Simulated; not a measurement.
# GaS (layers cut from the bulk crystal): the gap up the ladder of methods, part 2 of 2

Wanted: a ladder of band gaps for GaS (layers cut from the bulk crystal), from density functionals to G0W0.

Density functionals, hybrids and G0W0, plane waves, PAW. Known limits of the many-body steps: finite bands, screening cutoff and k mesh; no spin-orbit coupling in G0W0; d shells not analysed; screening cutoff under 40 eV in some runs.

So far. Step 3 (PBEsol+SOC on the 6×6×1 mesh): Over mesh and listed points the gap is 2.029 eV, from k = (0.100, 0.000, 0.000) to k = (0.500, 0.000, 0.000). The least direct gap found is 2.221 eV, at k = Γ. On the 6×6×1 mesh alone the same run gives 2.055 eV, so that mesh misses an edge of PBEsol+SOC: 2.055 − 2.029 = +0.026 eV.

### Step 5. G0W0@PBEsol, 6×6×1 mesh, 414 empty bands, screening to 50 eV, PAW set soft_1 files

G0W0 replaces the xc potential by a self-energy built once from the orbitals of the start. Levels are corrected in the window of bands that the input names, at points of the mesh.

This step: G0W0 on PBEsol, plane waves, PAW; PAW set soft_1.

input.yaml

```yaml
crystal:
  lattice:
    - [3.5464086612, 0.0, 0.0]
    - [-1.7732043306, 3.0712799928, 0.0]
    - [0.0, 0.0, 47.4]
  atoms:
    - { symbol: S, position: [0.7619484638, 0.2380515363, 0.3722619839] }
    - { symbol: Ga, position: [0.0952817971, 0.9047182029, 0.3952999891] }
    - { symbol: Ga, position: [0.0952817971, 0.9047182029, 0.4463243284] }
    - { symbol: S, position: [0.4286151304, 0.5713848696, 0.4692752707] }
    - { symbol: S, position: [0.0952817971, 0.9047182029, 0.5307247293] }
    - { symbol: Ga, position: [0.4286151304, 0.5713848696, 0.5536756716] }
    - { symbol: Ga, position: [0.4286151304, 0.5713848696, 0.6047000109] }
    - { symbol: S, position: [0.7619484638, 0.2380515363, 0.6277380161] }
  periodic: [true, true, false]
kpoints:
  mp_grid: { grid: [6, 6, 1] }
hamiltonian:
  xc: pbesol
  pseudopotentials: { kind: paw, paw: { folder: soft_1 }, xc_functional: pbe }
scf:
  occupations: { method: fixed }
  convergence: { dr2_threshold: 1.0e-10 }
gw:
  n_empty_bands: 414
  ecut_chi: 50.0
  qp_bands: [v2, c2]
  qp_kpoints: band_edges
  screening: { model: contour_deformation }
```

Started as:

```
dft run input.yaml --threads 4 --pin off --max-ram 17510MiB --backend cpu --events-out ev --progress --plain --runs-dir out
```

Numbers of over 12 decimals in the logs are rounded to 6 here.

The log of the run:

```text
[...]
Crystal: 8 atoms, lattice volume = 516.281 Å³
Basis set: ecut = 420 eV, 9957 PW (Γ)
Bands: 46, of which v1, the nominal top of the filled ones, is band 38 counted from 1 (37 counted from 0)
Symmetry: 12 space group operations
[...]
k-points: 7 of 36
[...]
1    40     -2.6300    -9.7152    -3.6917   -14.4639  0.7817    -1.5548    -1.5732  root
[...]
4    37     -6.4430   -16.9566     1.8195   -14.6726  0.7665    -6.9107    -6.9075  root
     4    38     -6.3131   -17.2620     1.8436   -14.9860  0.7663    -6.7481    -6.7455  root
     4    39     -2.5588    -8.2408    -3.5748   -12.5933  0.7843    -1.7712    -1.7811  root
     4    40     -2.3586    -8.5548    -3.6136   -12.9909  0.7804    -1.5243    -1.5362  root
[key lines of the parts left out:]
SCF converged after 14 iterations
Free energy (F): -18517.550232 eV
Fermi energy:    -5.885764 eV
```

Wall time 4.2 min (4 threads of Arm Neoverse V2, shared host); peak memory 3.5 GiB.

This step gave:

- bands summed: 452
- plane waves in the screening matrix: 391
- G0W0 gap over the corrected points: 3.030 eV
- k of the valence top: 0, 0, 0
- k of the conduction bottom: 0, -0.5, 0
- starting gap on the mesh: 2.057 eV
- Z at the valence top: 0.7701
- Z at the conduction bottom: 0.7922
- least direct G0W0 gap over the corrected points: 3.601 eV

Over 5 of 7 irreducible mesh points the G0W0 gap is 3.030 eV, from k = Γ to k = (0.000, -0.500, 0.000). The PBEsol gap of this run on the mesh is 2.057 eV. The two states that bound the G0W0 gap lie that far apart at the start, so the correction of the gap is 3.030 − 2.057 = +0.973 eV.

### Step 6. The ladder

Each gap is the least one over the points named; times are wall times on shared hosts, not benchmarks. A G0W0 time includes the run's own self-consistent start. Runs with listed points see these and the mesh alone, so an edge that moves elsewhere is missed. Rows marked * are further runs, not shown as steps, whose inputs differ from the G0W0 step on the same start in the columns given; solver thresholds can differ too. Symmetry makes (0.500, 0.000, 0.000) and (0.000, -0.500, 0.000) one point.

```
       level   mesh       files, cutoff  bands summed, screening                          points  gap (eV)            valence top       conduction bottom  least direct gap (eV)     time
      PBEsol  6×6×1  soft_1 PAW, 420 eV                        -                   mesh and path     2.030  (0.100, 0.000, 0.000)   (0.500, 0.000, 0.000)                  2.222    9.7 s
  PBEsol+SOC  6×6×1  soft_1 PAW, 420 eV                        -          mesh and listed points     2.029  (0.100, 0.000, 0.000)   (0.500, 0.000, 0.000)                  2.221     48 s
       HSE06  6×6×1  soft_1 PAW, 420 eV                        -          mesh and listed points     2.849  (0.100, 0.000, 0.000)   (0.500, 0.000, 0.000)                  3.319  3.6 min
G0W0@PBEsol*  6×6×1  soft_1 PAW, 420 eV               211, 28 eV  5 of 7 irreducible mesh points     2.946                      Γ  (0.000, -0.500, 0.000)                  3.578     88 s
 G0W0@PBEsol  6×6×1  soft_1 PAW, 420 eV               452, 50 eV  5 of 7 irreducible mesh points     3.030                      Γ  (0.000, -0.500, 0.000)                  3.601  4.2 min
```

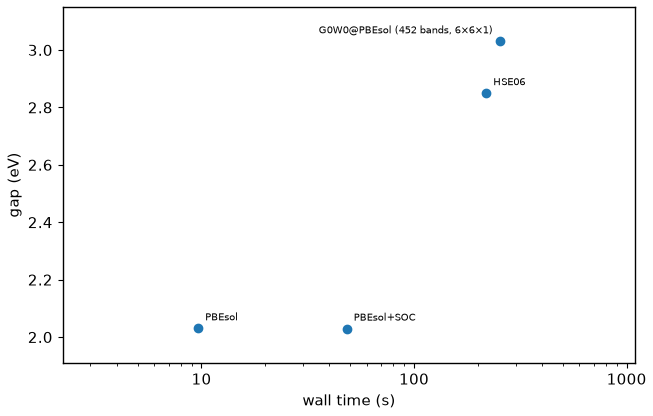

Gap against wall time for the runs shown as steps.

### Step 7. Outcome

```
PBEsol, over mesh and path                                          : 2.030 eV
PBEsol+SOC, over mesh and listed points                             : 2.029 eV
HSE06, over mesh and listed points                                  : 2.849 eV
G0W0@PBEsol (452 bands, 6×6×1), over 5 of 7 irreducible mesh points : 3.030 eV
known limits                                                        : finite bands, screening cutoff and k mesh; no spin-orbit coupling in G0W0; d shells not analysed; screening cutoff under 40 eV in some runs
```

**Reading.** The rows run from 2.029 eV (PBEsol+SOC) to 3.030 eV (G0W0@PBEsol (452 bands, 6×6×1)). They differ in bands and screening cutoff of G0W0 and the points over which the gap was sought as well as in level, so only pairs that share these are like for like. PBEsol+SOC against PBEsol: 2.029 − 2.030 = −0.001 eV, with the same mesh, set of files (read in its fully relativistic form for the spin-orbit run) and cutoff, and both edges at the same k points. The spin-orbit run sees mesh and listed points alone, so its gap is an upper bound: the coupling can move an edge off these points, and the change over the zone, its sign included where it is small, is not known. HSE06 against PBEsol: 2.849 − 2.030 = +0.819 eV, with the same mesh, files and cutoff, and both edges at the same k points. G0W0@PBEsol (452 bands, 6×6×1) moves the gap of its own start on the mesh by 3.030 − 2.057 = +0.973 eV, between the same two levels. Over mesh and path, PBEsol puts the valence top at k = (0.100, 0.000, 0.000), where no G0W0 correction was computed. The G0W0 gap over the whole zone is therefore not known from this run; at its settings it can only be equal to or under the 3.030 eV found, and no correction is carried over from another point. For the start itself the gap is 2.030 eV over mesh and path and 2.057 eV on the mesh of the G0W0 run. What spin-orbit coupling does to the G0W0 levels was not computed, so no sum with the G0W0 gap is formed. For G0W0@PBEsol: from 211 bands and 28 eV to 452 bands and 50 eV the gap moves by 3.030 − 2.946 = +0.084 eV; bands and screening cutoff rise together, so their parts are not told apart. Two runs can't test a law of convergence, so the limit is not known. The G0W0 runs are scalar-relativistic. One-shot GW is known to converge slowly in bands for compounds with shallow d shells. The cell holds Ga; the filling of the d shell and its place against the gap were not analysed here. No pair of G0W0 runs that differ in the mesh alone is shown (6×6×1 is a supercell whose nearest images lie 21 Å apart), so the error from the mesh is not known here. G0W0 is shown with one set of atomic data (soft_1 PAW), so the error from the files is not known here. A screening cutoff under 40 eV is crude: G0W0@PBEsol with 211 bands at 28 eV.

[Paths, hosts, dates, memory and timing lines, banners, echoed tables and standing remarks are left out of the program output.]

[Logs are printed without paths, hosts, clocks, repeated set-up lines and the standing remarks that a program may print on its own settings, such as how far it seeks lower states.]

[Runs of the session that timed out or met a known fault of the program may be left out.]

[Cells called generated may have been cut or substituted from an entry of the Crystallography Open Database or the Materials Project.]

[Hosts, paths, dates, database ids (printed as entryN), source tags and the programs' standing remarks are cut or masked in the printed files.]
